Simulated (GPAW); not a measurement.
# Electron bands of SrCl₂

SrCl₂ in the cubic space group Fm3̄m, a = 6.977 Å. The plot shows bands taken from an LDA calculation by GPAW (a plane-wave cutoff of 450 eV). Dots are the computed points. Zero is the top of the valence band.

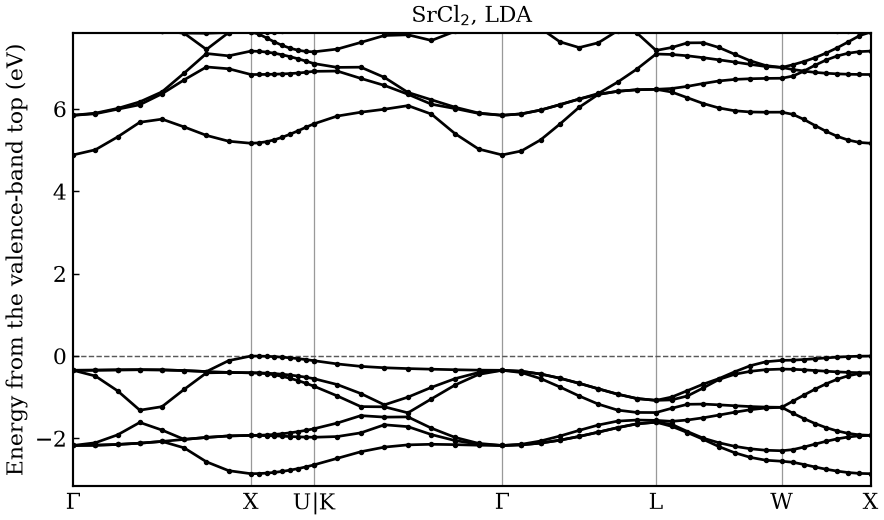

Along this path the valence-band top lies at X and the conduction-band bottom at Γ. The gap between them is 4.88 eV and indirect; the smallest vertical gap is 5.17 eV, at X. The uppermost set of filled bands, six in number, spans 2.9 eV on these lines. LDA as a rule gives too small a gap, so the measured one is probably larger.

```
point  highest filled (eV)  lowest empty (eV)  difference (eV)
    Γ                −0.35               4.88             5.23
    X                 0.00               5.17             5.17
    U                −0.11               5.64             5.75
    K                −0.11               5.64             5.75
    L                −1.08               6.48             7.55
    W                −0.10               5.92             6.03
```

Measured cost of this study's runs, whether or not they are used above (GPAW, LDA, SrCl2, 3 atoms, cutoff 450 eV), all on 4 MPI ranks of Arm Neoverse V1, shared host:

| run | k-mesh | wall time |
| --- | --- | --- |
| SCF | 6×6×6 | 6.2 s |
| bands | – | 11 s |

Each time is that of one step. Some steps read the files of earlier runs, which need not all be listed here.
